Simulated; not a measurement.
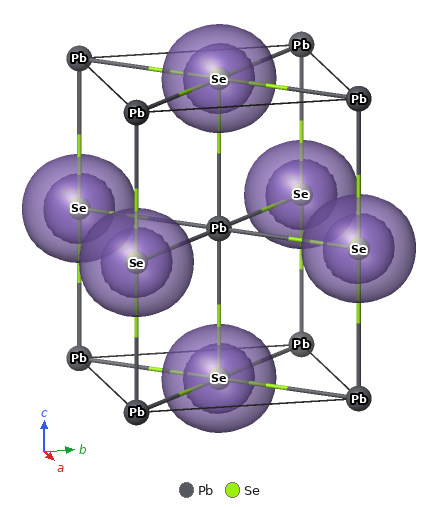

The picture shows: PbSe. Isosurface of the electron localisation function at 0.75 (purple), seen slightly off an axis. Only the valence region is drawn (cores and ρ < 0.01 e/Å³ removed). Sticks mark near contacts.

Space group I4/mmm; computed pressure about −2 GPa in this cell.

The calculation used DFT LDA+D3(BJ), scalar-relativistic, plane waves, PAW.

Question: What do the ELF domains correspond to?

Answer: The ELF exceeds this value in two regions wrapped around Se (the valence shell of each), counted in one cell of 4 atoms. Any copies at cell faces, edges or corners count once. Along the contacts the grid gives the following. Pb–Se (2.93 Å): the ELF is about 0.30 at the midpoint. Pb–Se (3.08 Å): the ELF is about 0.30 at the midpoint.

Run time: the LDA+D3(BJ) single point behind this (2 atoms in its input) took 4.2 s of wall time on one thread of AMD EPYC 9R45 (Zen 5), with a peak memory of 0.47 GiB. The host was shared, and the program was a development build.
